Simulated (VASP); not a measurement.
# Bands of Ir along high-symmetry lines

Iridium (Ir) in the cubic space group Fm3̄m, a = 3.834 Å. The bands below were computed with PBEsol in VASP (10 × 10 × 10 k-points). Zero is the Fermi level.

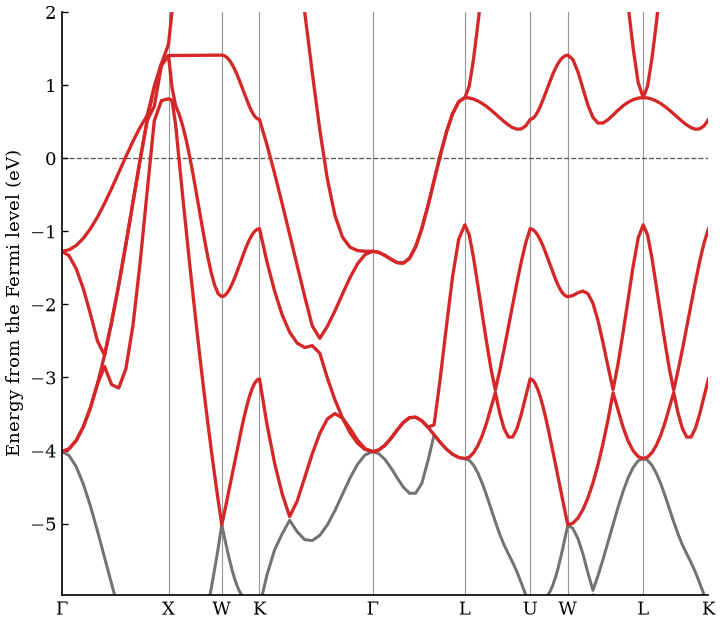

There is no gap: four bands pass through the Fermi level on the path. The lowest of them runs from −5.02 eV at W to 0.81 eV at X. Another, higher up, runs from −4.02 eV at Γ to 1.40 eV at X. No spin–orbit coupling is included, which for Ir changes the bands noticeably.

Cost of the run (VASP, SCF and bands, PBEsol, Ir, 1 atom, k-mesh 10×10×10, cutoff 400 eV): 5 s of wall time on 2 MPI ranks of Intel Xeon 6975P-C (Granite Rapids), shared host.
